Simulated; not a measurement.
**CeIn$_{3}$: density, localisation and related maps**

Input file:

```
crystal:
  lattice:
    - [4.7218054086, 0.0, 0.0]
    - [0.0, 4.7218054086, 0.0]
    - [0.0, 0.0, 4.7218054086]
  atoms:
    - { symbol: Ce, position: [0.0, 0.0, 0.0], spin: 1.0 }
    - { symbol: In, position: [0.5, 0.5, 0.0] }
    - { symbol: In, position: [0.5, 0.0, 0.5] }
    - { symbol: In, position: [0.0, 0.5, 0.5] }
hamiltonian:
  xc: pbe
  pseudopotentials: { kind: paw }
magnetization:
  spin_polarized: true
kpoints:
  mp_grid: { grid: [6, 6, 6] }
scf:
  occupations: { method: fermi_dirac, width: 0.05 }
output:
  forces: true
  stress: true
  eigenvalues: true
  write_density: true
  write_potential: true
  elf: true
  volumetric_format: npy
```

Launched as:

```sh
dft run input.yaml --threads 2 --pin off --max-ram 5120MiB --backend cpu --events-out ev --progress --plain --runs-dir out
```

Below, planes, directions and counts refer to the conventional cell (a = 4.72 Å, b = 4.72 Å, c = 4.72 Å, α = 90.00°, β = 90.00°, γ = 90.00°).

Space group Pm-3m; the SCF solution may not be the lowest one; no Hubbard U on the f states and no spin–orbit coupling; spin-polarised.

Computed with an electronic-structure code, Kohn-Sham DFT of a periodic cell, PBE, built-in PAW.

The density is the valence pseudo-density of a PAW calculation; it isn't the true density close to the nuclei.

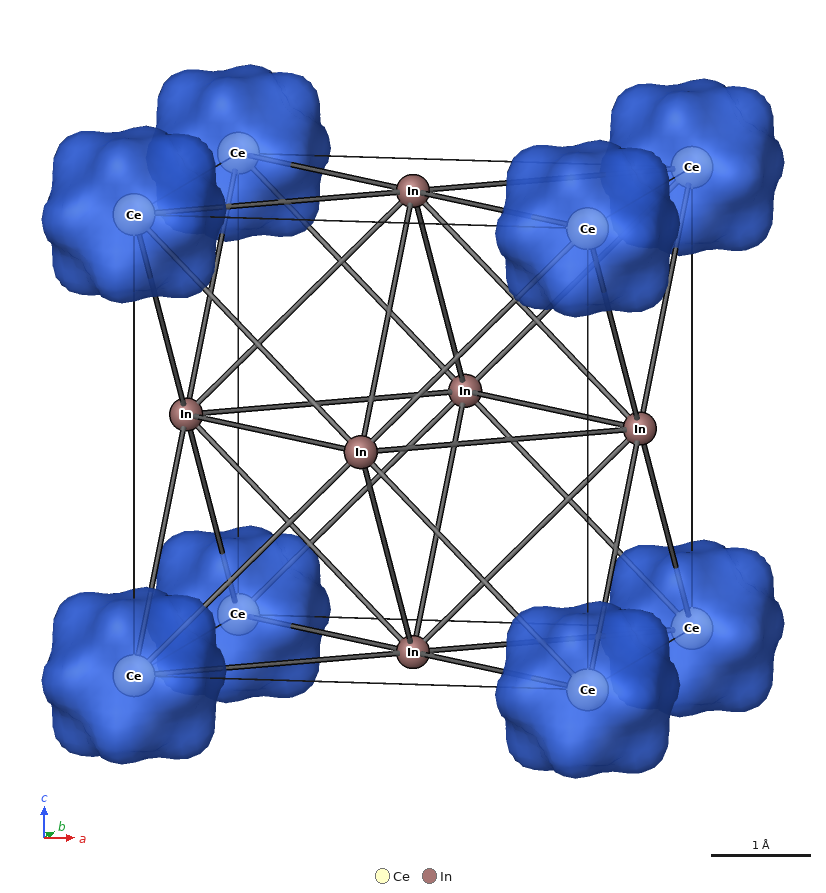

Figure 1. Isosurface of the spin density at +0.04 e/Å³ (blue), seen slightly off an axis. Sticks mark near contacts.

> Which atoms carry the moments, and with what signs?

The spin density sits on Ce: +0.8 μB in one cell of 4 atoms: parallel moments, as they must be, since the calculation's own cell holds one magnetic site. The cell of the calculation (4 atoms) carries 0.8 μB of net spin moment.

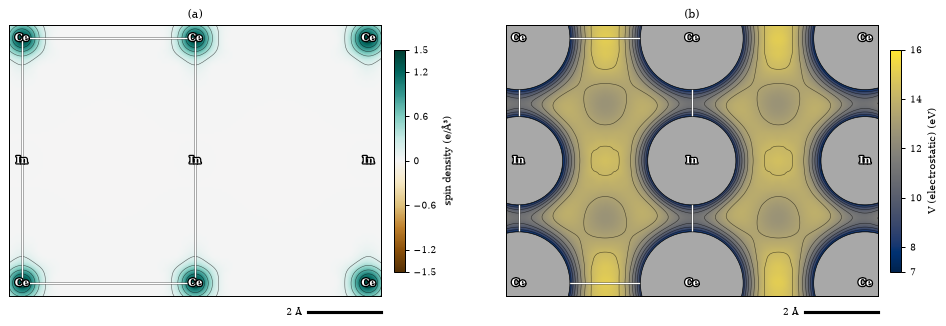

Figure 2. (a) spin density; (b) electrostatic potential (local pseudopotential plus Hartree) felt by an electron on the (101) plane of the conventional cell. Grey discs cover the atomic cores in the potential map.

> What do the fields say about this system?

- The plane passes through Ce and In nuclei.
- Outside the cores the potential energy rises away from the atoms and is highest about 2.4 Å from the nearest atoms; its zero is arbitrary.
